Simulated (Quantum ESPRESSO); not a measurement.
# Bands by layer and vacuum level of monolayer T-SnSe2, strain +1 %, part 2 of 4

Aim: the bands that angle-resolved photoemission would see on monolayer T-SnSe2, strain +1 %, and the vacuum level. Spin–orbit coupling is left out of the bands unless a step names it.

Quantum ESPRESSO 7.5; DFT, PBEsol, plane waves, ultrasoft GBRV pseudopotentials, scalar-relativistic.

So far: The structure; Projected DOS and spectra.

### Step 3. Relaxing the atoms

System of this step: SnSe2. The cell holds 3 atoms: 2 Se and 1 Sn. Its edges and angles: a = 3.849 Å, b = 3.849 Å, c = 18.056 Å, α = 90.0°, β = 90.0°, γ = 120.0°. It derives from SnSe2. How the cell was made: sheets cut from a layered crystal; 1 sheet; biaxial strain (%): 1. Regions: L1, 1 atom (1 Se); L2, 1 atom (1 Sn); L3, 1 atom (1 Se). Vacuum lies along c.

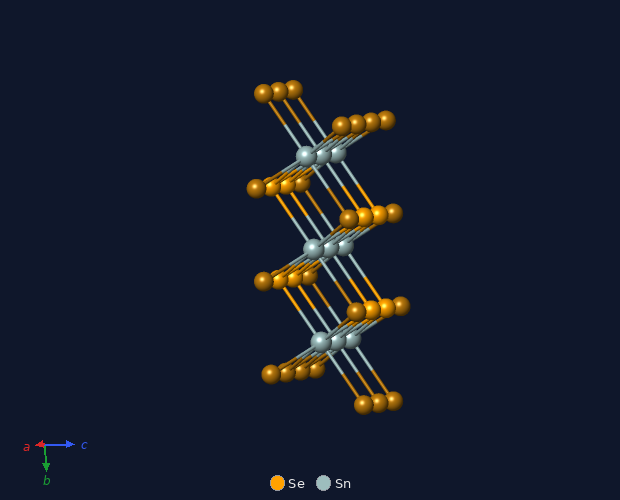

The cell of this step (selenium orange, tin teal). 2×2×1 cells are drawn. Some periodic images of atoms are drawn too.

Levels and vacuum steps follow bond lengths, so the atoms are relaxed first. A dispersion term is on.

relax.in reads:

```
&control
  calculation = 'relax'
  prefix = 'pes'
  outdir = './tmp'
  pseudo_dir = './pp'
  tprnfor = .true.
  nstep = 45
  forc_conv_thr = 0.00117
/
&system
  ibrav = 0
  nat = 3
  ntyp = 2
  ecutwfc = 40.0
  ecutrho = 200.0
  occupations = 'smearing'
  nbnd = 21
  smearing = 'fd'
  degauss = 0.00147
  vdw_corr = 'dft-d3'
  dftd3_version = 4
/
&electrons
  conv_thr = 1.8e-08
  mixing_beta = 0.3
  electron_maxstep = 120
  mixing_mode = 'local-TF'
/
&ions
/
ATOMIC_SPECIES
Se 78.9710 se_pbesol_v1.uspp.F.UPF
Sn 118.7100 sn_pbesol_v1.4.uspp.F.UPF
CELL_PARAMETERS angstrom
 3.849110000 0.000000000 0.000000000
 -1.924555000 3.333427042 0.000000000
 0.000000000 0.000000000 18.055728000
ATOMIC_POSITIONS crystal
Se 0.333333333 0.666666667 0.584619352
Sn 0.000000000 0.000000000 0.500000000
Se 0.666666667 0.333333333 0.415380648
K_POINTS automatic
6 6 1 0 0 0
```

Launch:

```console
> OMP_NUM_THREADS=1 mpirun -n 4 pw.x -nk 4 -in relax.in > relax.out
```

Log:

```text
[banner, memory and clock lines left out]
Program PWSCF v.7.5 starts

          URL

     Message from routine setup:
     using ibrav=0 with symmetry is DISCOURAGED, use correct ibrav instead

     G-vector sticks info

     bravais-lattice index     =            0
     lattice parameter (alat)  =       7.2738  a.u.
     unit-cell volume          =    1563.3740 (a.u.)^3
     number of atoms/cell      =            3
     number of atomic types    =            2
     number of electrons       =        26.00
     number of Kohn-Sham states=           21
     kinetic-energy cutoff     =      40.0000  Ry
     charge density cutoff     =     200.0000  Ry
     scf convergence threshold =      1.8E-08
     mixing beta               =       0.3000
     number of iterations used =            8  local-TF  mixing
     energy convergence thresh.=      1.0E-04
     force convergence thresh. =      1.2E-03
     Exchange-correlation= SLA  PW   PSX  PSC
                           (   1   4  10   8   0   0   0)
     nstep                     =           45

     celldm(1)=   7.273764  celldm(2)=   0.000000  celldm(3)=   0.000000
     celldm(4)=   0.000000  celldm(5)=   0.000000  celldm(6)=   0.000000

     crystal axes: (cart. coord. in units of alat)
               a(1) = (   1.000000   0.000000   0.000000 )
               a(2) = (  -0.500000   0.866025   0.000000 )
               a(3) = (   0.000000   0.000000   4.690884 )

     reciprocal axes: (cart. coord. in units 2 pi/alat)
               b(1) = (  1.000000  0.577350 -0.000000 )
               b(2) = (  0.000000  1.154701  0.000000 )
               b(3) = (  0.000000 -0.000000  0.213179 )

     PseudoPot. # 1 for Se read from file:
     ./pp/se_pbesol_v1.uspp.F.UPF
     Pseudo is Ultrasoft + core correction, Zval =  6.0
     Generated by new atomic code, or converted to UPF format
     Using radial grid of  877 points,  6 beta functions with:
                l(1) =   0
                l(2) =   0
                l(3) =   1
                l(4) =   1
                l(5) =   2
                l(6) =   2
     Q(r) pseudized with  8 coefficients,  rinner =    1.300   1.300   1.300
                                                       1.300   1.300

     PseudoPot. # 2 for Sn read from file:
     ./pp/sn_pbesol_v1.4.uspp.F.UPF
     Pseudo is Ultrasoft + core correction, Zval = 14.0
     Generated by new atomic code, or converted to UPF format
     Using radial grid of  891 points,  6 beta functions with:
                l(1) =   0
                l(2) =   0
                l(3) =   1
                l(4) =   1
                l(5) =   2
                l(6) =   2
     Q(r) pseudized with  8 coefficients,  rinner =    1.350   1.350   1.350
                                                       1.350   1.350

     atomic species   valence    mass     pseudopotential
     Se                6.00    78.97100     Se( 1.00)
     Sn               14.00   118.71000     Sn( 1.00)

     12 Sym. Ops., with inversion, found

   Cartesian axes

     site n.     atom                  positions (alat units)
         1        Se     tau(   1) = (  -0.0000000   0.5773503   2.7423815  )
         2        Sn     tau(   2) = (   0.0000000   0.0000000   2.3454419  )
         3        Se     tau(   3) = (   0.5000000   0.2886751   1.9485024  )

     DFT-D3 Dispersion Correction (3-body terms):
       Reference C6 values for interpolation:

         atom   Coordination number   C6
         Se         0.000           427.35
         Se         0.990           427.57
         Se         1.981           421.05
         Sn         0.000          1255.14
         Sn         0.951          1084.09
         Sn         1.950          1010.83
         Sn         2.926           818.29
         Sn         3.912           672.20

       Values used:

         atom   Coordination number  R0_AB[au]  C6      C8
         Se         3.041            3.332    421.05  29958.36
         Sn         6.346            3.957    672.20  84369.06
         Se         3.041            3.332    421.05  29958.36

         Molecular C6 ( Ry / a.u.^6 ) =      4481.92

     number of k points=     7  Fermi-Dirac smearing, width (Ry)=  0.0015
                       cart. coord. in units 2pi/alat
        k(    1) = (   0.0000000   0.0000000   0.0000000), wk =   0.0555556
        k(    2) = (   0.0000000   0.1924501   0.0000000), wk =   0.3333333
        k(    3) = (   0.0000000   0.3849002   0.0000000), wk =   0.3333333
        k(    4) = (   0.0000000  -0.5773503   0.0000000), wk =   0.1666667
        k(    5) = (   0.1666667   0.2886751   0.0000000), wk =   0.3333333
        k(    6) = (   0.1666667   0.4811252   0.0000000), wk =   0.6666667
        k(    7) = (   0.3333333   0.5773503   0.0000000), wk =   0.1111111

     Dense  grid:    74733 G-vectors     FFT dimensions: (  36,  36, 160)

     Smooth grid:    53531 G-vectors     FFT dimensions: (  30,  30, 144)

     Initial potential from superposition of free atoms

     starting charge      24.9998, renormalised to      26.0000

     negative rho (up, down):  2.316E-04 0.000E+00
     Starting wfcs are   17 randomized atomic wfcs +    4 random wfcs

     per-process dynamical memory:    61.3 Mb

     Self-consistent Calculation

     iteration #  1     ecut=    40.00 Ry     beta= 0.30
     Davidson diagonalization with overlap
     ethr =  1.00E-02,  avg # of iterations = 10.6

     negative rho (up, down):  1.459E-04 0.000E+00

     total energy              =    -245.75244598 Ry
     estimated scf accuracy    <       0.48389924 Ry

     iteration #  2     ecut=    40.00 Ry     beta= 0.30
     Davidson diagonalization with overlap
     ethr =  1.86E-03,  avg # of iterations =  1.3

     negative rho (up, down):  1.967E-04 0.000E+00

     total energy              =    -245.55629105 Ry
     estimated scf accuracy    <       0.31333169 Ry

     iteration #  3     ecut=    40.00 Ry     beta= 0.30
     Davidson diagonalization with overlap
     ethr =  1.21E-03,  avg # of iterations =  2.6

     negative rho (up, down):  2.475E-04 0.000E+00

     total energy              =    -245.63027171 Ry
     estimated scf accuracy    <       0.00843278 Ry

     iteration #  4     ecut=    40.00 Ry     beta= 0.30
     Davidson diagonalization with overlap
     ethr =  3.24E-05,  avg # of iterations =  8.3

     negative rho (up, down):  1.251E-03 0.000E+00

     total energy              =    -245.62909888 Ry
     estimated scf accuracy    <       0.00414673 Ry

     iteration #  5     ecut=    40.00 Ry     beta= 0.30
     Davidson diagonalization with overlap
[...]
k = 0.3333 0.5774 0.0000 (  6675 PWs)   bands (ev):

[...]
4.7548   6.0538   6.6900   6.6900   6.8379

     the Fermi energy is    -1.5376 ev

!    total energy              =    -245.63003216 Ry
[...]
smearing contrib. (-TS)   =      -0.00000000 Ry
     internal energy E=F+TS    =    -245.63003216 Ry

     The total energy is F=E-TS. E is the sum of the following terms:
     one-electron contribution =    -689.07757228 Ry
     hartree contribution      =     351.55981175 Ry
     xc contribution           =    -101.39878008 Ry
     ewald contribution        =     193.33074685 Ry
     DFT-D3 Dispersion         =      -0.04423839 Ry

     convergence has been achieved in   9 iterations

[...]
Forces acting on atoms (cartesian axes, Ry/au):

     atom    1 type  1   force =    -0.00000000    0.00000000    0.00355915
     atom    2 type  2   force =     0.00000000    0.00000000    0.00000000
     atom    3 type  1   force =     0.00000000    0.00000000   -0.00355915

     Total force =     0.005033     Total SCF correction =     0.000007
     Energy error            =      2.8E-04 Ry
     Gradient error          =      3.6E-03 Ry/Bohr

     number of scf cycles    =   4
     number of bfgs steps    =   3

     energy             old  =    -245.6297519770 Ry
     energy             new  =    -245.6300321576 Ry

     CASE: energy            _new < energy            _old

     new trust radius        =       0.0178864077 bohr
     new conv_thr            =       0.0000000005 Ry

ATOMIC_POSITIONS (crystal)
Se               0.3333333330        0.6666666670        0.5867217043
Sn               0.0000000000        0.0000000000        0.5000000000
Se               0.6666666670        0.3333333330        0.4132782957

     XML data file
     NEW-OLD atomic charge density approx. for the potential

[...]
per-process dynamical memory:    65.7 Mb

     Self-consistent Calculation

[...]
Threshold (ethr) on eigenvalues was too large:
     Diagonalizing with lowered threshold

[...]
total energy              =    -245.63009849 Ry
[...]
iteration #  2     ecut=    40.00 Ry     beta= 0.30
     Davidson diagonalization with overlap
     ethr =  4.04E-08,  avg # of iterations =  1.0

[...]
total energy              =    -245.63009569 Ry
     estimated scf accuracy    <       0.00000641 Ry

     iteration #  3     ecut=    40.00 Ry     beta= 0.30
     Davidson diagonalization with overlap
     ethr =  2.47E-08,  avg # of iterations =  2.0

     negative rho (up, down):  3.335E-04 0.000E+00

     total energy              =    -245.63009649 Ry
     estimated scf accuracy    <       0.00000018 Ry

     iteration #  4     ecut=    40.00 Ry     beta= 0.30
     Davidson diagonalization with overlap
     ethr =  6.77E-10,  avg # of iterations =  5.9

     negative rho (up, down):  3.325E-04 0.000E+00

     total energy              =    -245.63009664 Ry
     estimated scf accuracy    <       0.00000007 Ry

     iteration #  5     ecut=    40.00 Ry     beta= 0.30
     Davidson diagonalization with overlap
     ethr =  2.59E-10,  avg # of iterations =  1.9

     negative rho (up, down):  3.352E-04 0.000E+00

     total energy              =    -245.63009664 Ry
     estimated scf accuracy    <       0.00000003 Ry

     iteration #  6     ecut=    40.00 Ry     beta= 0.30
     Davidson diagonalization with overlap
     ethr =  1.09E-10,  avg # of iterations =  1.6

     negative rho (up, down):  3.433E-04 0.000E+00

     total energy              =    -245.63009663 Ry
     estimated scf accuracy    <       0.00000002 Ry

     iteration #  7     ecut=    40.00 Ry     beta= 0.30
     Davidson diagonalization with overlap
     ethr =  6.27E-11,  avg # of iterations =  4.0

     negative rho (up, down):  3.458E-04 0.000E+00

     total energy              =    -245.63009661 Ry
     estimated scf accuracy    <          3.2E-09 Ry

     iteration #  8     ecut=    40.00 Ry     beta= 0.30
     Davidson diagonalization with overlap
     ethr =  1.25E-11,  avg # of iterations =  4.1

     negative rho (up, down):  3.517E-04 0.000E+00

     total energy              =    -245.63009660 Ry
     estimated scf accuracy    <          1.2E-09 Ry

     iteration #  9     ecut=    40.00 Ry     beta= 0.30
     Davidson diagonalization with overlap
     ethr =  4.68E-12,  avg # of iterations =  2.6

     negative rho (up, down):  3.535E-04 0.000E+00

     End of self-consistent calculation

          k = 0.0000 0.0000 0.0000 (  6711 PWs)   bands (ev):

[...]
2.6149   3.6772   3.9195   4.7201   6.0433

          k = 0.0000 0.1925 0.0000 (  6685 PWs)   bands (ev):

[...]
3.1860   4.0730   4.2305   5.2034   5.4063

          k = 0.0000 0.3849 0.0000 (  6667 PWs)   bands (ev):

[...]
3.8180   4.4465   5.0545   5.5620   6.1584

          k = 0.0000-0.5774 0.0000 (  6692 PWs)   bands (ev):

   -23.0143 -22.9447 -22.9392 -22.8971 -22.8971 -13.9260 -13.5153  -8.9620
    -6.3089  -4.2113  -4.1623  -2.5647  -2.2462  -1.1379   2.1270   3.6253
     3.7324   3.9038   6.7100   6.7567   6.9794

          k = 0.1667 0.2887 0.0000 (  6671 PWs)   bands (ev):

   -22.9882 -22.9533 -22.9279 -22.9191 -22.9048 -14.7029 -13.6268  -8.0405
    -5.0651  -4.7223  -3.3587  -2.8324  -2.3461   0.2719   2.7300   3.2167
     3.6801   4.6166   4.9226   5.4187   5.7669

          k = 0.1667 0.4811 0.0000 (  6675 PWs)   bands (ev):

   -23.0009 -22.9555 -22.9313 -22.9079 -22.8971 -13.9909 -13.4510  -8.8460
    -5.9748  -4.9892  -4.3053  -2.8970  -2.3905  -0.2124   3.0851   3.4249
     3.9765   4.5495   6.0429   6.5535   6.9317

          k = 0.3333 0.5774 0.0000 (  6675 PWs)   bands (ev):

   -22.9799 -22.9799 -22.9162 -22.9162 -22.9005 -13.5460 -13.5460  -9.1022
    -5.5810  -5.5810  -5.1801  -2.6981  -2.6981  -0.0123   3.4581   3.4581
     4.7263   6.0860   6.7111   6.7111   6.8469

     the Fermi energy is    -1.5320 ev

!    total energy              =    -245.63009658 Ry
     estimated scf accuracy    <          1.2E-10 Ry
     smearing contrib. (-TS)   =      -0.00000000 Ry
     internal energy E=F+TS    =    -245.63009658 Ry

     The total energy is F=E-TS. E is the sum of the following terms:
     one-electron contribution =    -687.50819040 Ry
     hartree contribution      =     350.78174533 Ry
     xc contribution           =    -101.38872411 Ry
     ewald contribution        =     192.52924745 Ry
     DFT-D3 Dispersion         =      -0.04417485 Ry

     convergence has been achieved in   9 iterations

     negative rho (up, down):  3.535E-04 0.000E+00

     Forces acting on atoms (cartesian axes, Ry/au):

     atom    1 type  1   force =    -0.00000000   -0.00000000    0.00004593
     atom    2 type  2   force =     0.00000000    0.00000000    0.00000000
     atom    3 type  1   force =     0.00000000    0.00000000   -0.00004593

     Total force =     0.000065     Total SCF correction =     0.000007
     SCF correction compared to forces is large: reduce conv_thr to get better values
     Energy error            =      6.4E-05 Ry
     Gradient error          =      4.6E-05 Ry/Bohr

     bfgs converged in   5 scf cycles and   4 bfgs steps
     (criteria: energy <  1.0E-04 Ry, force <  1.2E-03 Ry/Bohr)

     End of BFGS Geometry Optimization

     Final energy             =    -245.6300965849 Ry

     File ./tmp/pes.bfgs deleted, as requested
Begin final coordinates

ATOMIC_POSITIONS (crystal)
Se               0.3333333330        0.6666666670        0.5867217043
Sn               0.0000000000        0.0000000000        0.5000000000
Se               0.6666666670        0.3333333330        0.4132782957
End final coordinates

     XML data file, charge density, pseudopotentials, collected wavefunctions

                                        0.00s GPU  (     449 calls)
```

Run time: 50 s. Hardware: 4 MPI ranks of Arm Neoverse V2, shared host; 3.3 min of CPU time.

Step by step:

| step | energy less that of the first step (eV) | largest force (eV/Å) |
| --- | --- | --- |
| 1 | 0.0000 | 0.3692 |
| 2 | -0.0050 | 0.2941 |
| 3 | -0.0093 | 0.2127 |
| 4 | -0.0131 | 0.0915 |
| 5 | -0.0140 | 0.0012 |

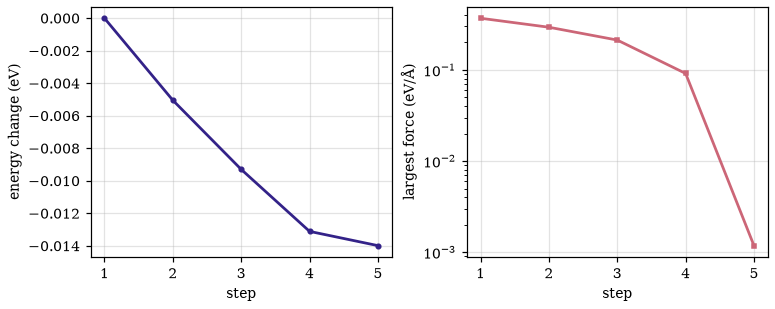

Energy and largest force along the relaxation.

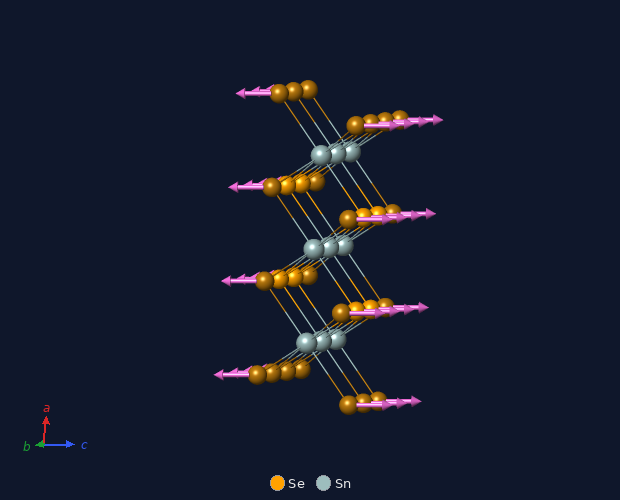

Displacements in the relaxation, exaggerated; the longest in the cell stands for 0.04 Å. 2×2×1 cells are drawn. Some periodic images of atoms are drawn too.

The atoms that moved most (Å):

| atom | dx | dy | dz | length |
| --- | --- | --- | --- | --- |
| Se3 | 0.000 | 0.000 | -0.038 | 0.038 |
| Se1 | 0.000 | 0.000 | 0.038 | 0.038 |

The relaxed structure:

```cif
data_structure
_symmetry_space_group_name_H-M 'P 1'
_symmetry_Int_Tables_number 1
_cell_length_a 3.8491
_cell_length_b 3.8491
_cell_length_c 18.0557
_cell_angle_alpha 90.000
_cell_angle_beta 90.000
_cell_angle_gamma 120.000
_cell_volume 231.67
loop_
_atom_site_label
_atom_site_type_symbol
_atom_site_fract_x
_atom_site_fract_y
_atom_site_fract_z
_atom_site_occupancy
Se1 Se 0.33333 0.66667 0.58672 1
Sn2 Sn 0.00000 0.00000 0.50000 1
Se3 Se 0.66667 0.33333 0.41328 1
```

Numbers from this step:

- free energy: -3341.9677 eV
- Fermi energy: -1.532 eV
- gap on the k-mesh: 0.8028 eV

The relaxation ends 4.7 meV an atom lower, with a largest force of 0.0012 eV/Å.

(Part 2 of 4 ends here.)

[Logs are printed without paths, hosts, clocks, repeated set-up lines and the standing remarks that a program may print on its own settings, such as how far it seeks lower states.]

[Hosts, paths, dates, database ids (printed as entryN), source tags and the programs' standing remarks are cut or masked in the printed files.]

[Maps of the electrostatic potential energy from the unnamed code leave out the sawtooth potential of an applied field or a dipole correction, so their vacuum need not be flat; work functions include it.]
